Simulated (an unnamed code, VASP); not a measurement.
**Cross-check of SiNi between VASP and the unnamed code**

Aim: how closely do two programs agree when they are given the same cell, functional and k mesh?

Program: the unnamed code. Level of theory: plane waves, with VASP 6.6.1 beside it; single point at PBEsol and single point at r2SCAN. Results are calculated unless marked as measured.

**1. Set-up**

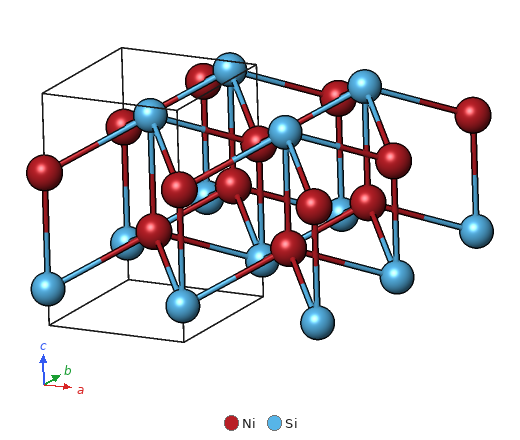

The starting structure, seen slightly off an axis (nickel red, silicon blue). 2×2×1 cells are drawn. Some periodic images of atoms are drawn too.

**2. VASP: single point, PBEsol**

With cell and atoms fixed, the geometry can't cause a difference; cores, projectors, grids and the points listed under the comparison can.

Lines of VASP's logs that name or quote its potential files are left out.

Input file INCAR:

```
SYSTEM = SiNi
PREC = Accurate
ENCUT = 400
EDIFF = 1E-05
NELM = 100
ISMEAR = 0
SIGMA = 0.05
LREAL = .FALSE.
ALGO = Normal
GGA = PS
NBANDS = 22
ISPIN = 2
MAGMOM = 1 -1 0 0
LASPH = .TRUE.
LMAXMIX = 4
LORBIT = 11
LWAVE = .FALSE.
LCHARG = .FALSE.
KPAR = 8
```

Input file POSCAR:

```
SiNi
1.0
    2.9427706600      0.0000000000      0.0000000000
    0.0000000000      3.2803255400      0.0000000000
    0.0000000000      0.0000000000      4.6774467600
Ni Si
2 2
Direct
    0.5000000000      0.5000000000      0.3424955900
    0.0000000000      0.0000000000      0.6575044100
    0.5000000000      0.5000000000      0.8431431600
    0.0000000000      0.0000000000      0.1568568400
```

Input file KPOINTS:

```
Automatic mesh
0
Gamma
8 6 6
0 0 0
```

Potentials, in the order of the species: Ni and Si (PBE family, release 64).

Run with:

```console
mpirun -np 8 vasp_std
```

Numbers of over 12 decimals in the logs are rounded to 6 here.

Log:

```text
[banner, memory and clock lines left out]
running    8 mpi-ranks, on    1 nodes
 distrk:  each k-point on    1 cores,    8 groups
 distr:  one band on    1 cores,    1 groups

 POSCAR found type information on POSCAR NiSi
 POSCAR found :  2 types and       4 ions
|                                                                             |
|           W    W    AA    RRRRR   N    N  II  N    N   GGGG   !!!           |
|           W    W   A  A   R    R  NN   N  II  NN   N  G    G  !!!           |
|           W    W  A    A  R    R  N N  N  II  N N  N  G       !!!           |
|           W WW W  AAAAAA  RRRRR   N  N N  II  N  N N  G  GGG   !            |
|           WW  WW  A    A  R   R   N   NN  II  N   NN  G    G                |
|           W    W  A    A  R    R  N    N  II  N    N   GGGG   !!!           |
|                                                                             |
|     For optimal performance we recommend to set                             |
|       NCORE = 2 up to number-of-cores-per-socket                            |
|     NCORE specifies how many cores store one orbital (NPAR=cpu/NCORE).      |
|     This setting can greatly improve the performance of VASP for DFT.       |
|     The default, NCORE=1 might be grossly inefficient on modern             |
|     multi-core architectures or massively parallel machines. Do your        |
|     Unfortunately you need to use the default for GW and RPA                |
|     calculations (for HF NCORE is supported but not extensively tested      |
|     yet).                                                                   |
|                                                                             |

|                                                                             |
|               ----> ADVICE to this user running VASP <----                  |
|                                                                             |
|     You enforced a specific xc type in the INCAR file but a different       |
|     [... a line on the potential file left out ...]
|     I HOPE YOU KNOW WHAT YOU ARE DOING!                                     |
|                                                                             |

 LDA part: xc-table for (Slater+PW92), standard interpolation
 POSCAR, INCAR and KPOINTS ok, starting setup
 FFT: planning ... GRIDC
 FFT: planning ... GRID_SOFT
 FFT: planning ... GRID
 WAVECAR not read
 entering main loop
       N       E                     dE             d eps       ncg     rms          rms(c)
DAV:   1     0.123153403347E+03    0.12315E+03   -0.10390E+04  7048   0.124E+03
DAV:   2    -0.229610192133E+02   -0.14611E+03   -0.13765E+03  7172   0.259E+02
DAV:   3    -0.294861980678E+02   -0.65252E+01   -0.63731E+01  8498   0.654E+01
DAV:   4    -0.296304333084E+02   -0.14424E+00   -0.14407E+00  8052   0.904E+00
DAV:   5    -0.296348774748E+02   -0.44442E-02   -0.44437E-02  8624   0.166E+00    0.217E+01
DAV:   6    -0.351080535721E+02   -0.54732E+01   -0.63991E+01  8278   0.152E+02    0.276E+01
DAV:   7    -0.260063737243E+02    0.91017E+01   -0.22614E+01  8124   0.956E+01    0.431E+00
DAV:   8    -0.260096262561E+02   -0.32525E-02   -0.21240E+00 10672   0.158E+01    0.262E+00
DAV:   9    -0.259600047307E+02    0.49622E-01   -0.22402E-01  9252   0.713E+00    0.544E-01
DAV:  10    -0.259598027518E+02    0.20198E-03   -0.11600E-02  9016   0.195E+00    0.344E-01
DAV:  11    -0.259591863435E+02    0.61641E-03   -0.10873E-03 10742   0.407E-01    0.184E-01
DAV:  12    -0.259591009983E+02    0.85345E-04   -0.22048E-04 10742   0.241E-01    0.657E-02
DAV:  13    -0.259590978661E+02    0.31322E-05   -0.30418E-05  7032   0.701E-02
   1 F= -.25959098E+02 E0= -.25957618E+02  d E =-.295936E-02  mag=    -0.0000
```

Parts of OUTCAR (step 2):

```text
ion  position               nearest neighbor table
   1  0.500  0.500  0.342-   3 2.34   3 2.34   4 2.37   4 2.37   4 2.37   4 2.37   2 2.65   2 2.65
                             2 2.65   2 2.65
   2  0.000  0.000  0.658-   4 2.34   4 2.34   3 2.37   3 2.37   3 2.37   3 2.37   1 2.65   1 2.65
                             1 2.65   1 2.65
   3  0.500  0.500  0.843-   1 2.34   1 2.34   2 2.37   2 2.37   2 2.37   2 2.37   4 2.65   4 2.65
                             4 2.65   4 2.65
   4  0.000  0.000  0.157-   2 2.34   2 2.34   1 2.37   1 2.37   1 2.37   1 2.37   3 2.65   3 2.65
                             3 2.65   3 2.65

  LATTYP: Found a simple orthorhombic cell.
 ALAT       =     2.9427706600
 B/A-ratio  =     1.1147064855
 C/A-ratio  =     1.5894703667

 Subroutine GETGRP returns: Found  8 space group operations
 (whereof  4 operations were pure point group operations)

The static configuration has the point symmetry C_2v.
 The point group associated with its full space group is D_2h.

 Found     80 irreducible k-points:

   k-points           NKPTS =     80   k-points in BZ     NKDIM =     80   number of bands    NBANDS=     22

   dimension x,y,z NGX =    20 NGY =   24 NGZ =   32
   dimension x,y,z NGXF=    40 NGYF=   48 NGZF=   64

   ENCUT  =  400.0 eV  29.40 Ry    5.42 a.u.   4.80  5.35  7.63*2*pi/ulx,y,z

   NELECT =      28.0000    total number of electrons

 k-points in reciprocal lattice and weights: Automatic mesh
   0.00000000  0.00000000  0.00000000       0.003
   0.12500000  0.00000000  0.00000000       0.007
   0.25000000  0.00000000  0.00000000       0.007
   0.37500000  0.00000000  0.00000000       0.007
   0.50000000  0.00000000  0.00000000       0.003
   0.00000000  0.16666667  0.00000000       0.007
   0.12500000  0.16666667  0.00000000       0.014
   0.25000000  0.16666667  0.00000000       0.014
   0.37500000  0.16666667  0.00000000       0.014
[...]
0.37500000  0.50000000  0.50000000       0.007
   0.50000000  0.50000000  0.50000000       0.003

 average (electrostatic) potential at core
       1 -80.2875       2 -80.2875       3 -78.1350       4 -78.1350

 E-fermi :  11.6870

 spin component 1
 k-point     1 :       0.0000    0.0000    0.0000
  band No.  band energies     occupation
    ...
     10       8.9220      1.00000
     11       9.2990      1.00000
     12       9.5890      1.00000
     13       9.6220      1.00000
     14      10.2863      1.00000
     15      12.9042      0.00000
     16      14.3955      0.00000
     17      16.8473      0.00000
     18      17.2126      0.00000
     19      18.9483      0.00000
    ...

 k-point     2 :       0.1250    0.0000    0.0000
  band No.  band energies     occupation
    ...
     11       9.1676      1.00000
     12       9.3886      1.00000
     13       9.5876      1.00000
     14      11.0340      1.00000
     15      11.5425      0.99998
     16      14.5897      0.00000
     17      17.0596      0.00000
     18      17.4855      0.00000
     19      18.1773      0.00000
     20      19.6817      0.00000
    ...

 k-point     3 :       0.2500    0.0000    0.0000
  band No.  band energies     occupation
    ...
     10       8.6450      1.00000
     11       9.2155      1.00000
     12       9.3170      1.00000
     13       9.7552      1.00000
     14      10.5106      1.00000
     15      12.1841      0.00000
     16      15.0660      0.00000
     17      15.3810      0.00000
     18      16.2270      0.00000
     19      17.5060      0.00000
    ...

 k-point     4 :       0.3750    0.0000    0.0000
  band No.  band energies     occupation
    ...
     10       8.9481      1.00000
     11       8.9782      1.00000
     12       9.2551      1.00000
     13       9.9560      1.00000
     14      10.2042      1.00000
     15      13.5286      0.00000
     16      13.8980      0.00000
     17      14.1526      0.00000
     18      16.2939      0.00000
     19      16.8305      0.00000
    ...

 k-point     5 :       0.5000    0.0000    0.0000
  band No.  band energies     occupation
    ...
     10       9.0011      1.00000
     11       9.0343      1.00000
     12       9.0344      1.00000
     13      10.0422      1.00000
     14      10.0423      1.00000
     15      13.4241      0.00000
     16      13.4241      0.00000
     17      15.1084      0.00000
     18      15.1085      0.00000
     19      17.7160      0.00000
    ...

 k-point     6 :       0.0000    0.1667    0.0000
  band No.  band energies     occupation
    ...
     10       9.1697      1.00000
     11       9.3504      1.00000
     12       9.4131      1.00000
     13       9.5455      1.00000
     14       9.8658      1.00000
     15      13.4965      0.00000
     16      15.2540      0.00000
     17      15.5062      0.00000
     18      17.4712      0.00000
     19      17.6743      0.00000
    ...

  Total        0.0724757      0.1514826      0.2628052      0.0000000      0.0000000      0.0000000
  in kB        2.5717027      5.3751555      9.3252901      0.0000000      0.0000000      0.0000000
  external PRESSURE =       5.7573828 kB  Pullay stress =       0.0000000 kB

  energy-cutoff  :      400.00
  volume of cell :       45.15
      direct lattice vectors                 reciprocal lattice vectors
     2.942770660  0.000000000  0.000000000     0.339815812  0.000000000  0.000000000
     0.000000000  3.280325540  0.000000000     0.000000000  0.304847793  0.000000000
     0.000000000  0.000000000  4.677446760     0.000000000  0.000000000  0.213791851

 POSITION                                       TOTAL-FORCE (eV/Angst)
 -----------------------------------------------------------------------------------
      1.47139      1.64016      1.60200         0.000000      0.000000      0.071098
      0.00000      0.00000      3.07544         0.000000      0.000000     -0.071098
      1.47139      1.64016      3.94376         0.000000      0.000000     -0.062300
      0.00000      0.00000      0.73369         0.000000      0.000000      0.062300
 -----------------------------------------------------------------------------------
    total drift:                               -0.000000      0.000000      0.000000

  FREE ENERGIE OF THE ION-ELECTRON SYSTEM (eV)
  ---------------------------------------------------
  free  energy   TOTEN  =       -25.9590978661 eV

  energy  without entropy=      -25.9561385080  energy(sigma->0) =      -25.95761819

 total charge
# of ion       s       p       d       tot
------------------------------------------
    1        0.489   0.630   8.481   9.600
    2        0.489   0.630   8.481   9.600
    3        0.748   0.867   0.000   1.615
    4        0.748   0.867   0.000   1.615
--------------------------------------------------
tot          2.475   2.994  16.963  22.432

 magnetization (x)
# of ion       s       p       d       tot
------------------------------------------
    1        0.000   0.000   0.000   0.000
    2       -0.000  -0.000  -0.000  -0.000
    3       -0.000  -0.000   0.000  -0.000
    4        0.000   0.000   0.000   0.000
--------------------------------------------------
tot          0.000   0.000   0.000   0.000

[... 1 further part left out ...]
```

The run ends at a pressure of 0.58 GPa, with forces up to 0.071 eV/Å.

[end of part 1 of 3]

[Lines on the potential files, build, host, timing and source positions are cut from VASP's logs without a mark.]

[Logs are printed without paths, hosts, clocks, repeated set-up lines and the standing remarks that a program may print on its own settings, such as how far it seeks lower states.]

[Hosts, paths, dates, database ids (printed as entryN), source tags and the programs' standing remarks are cut or masked in the printed files.]
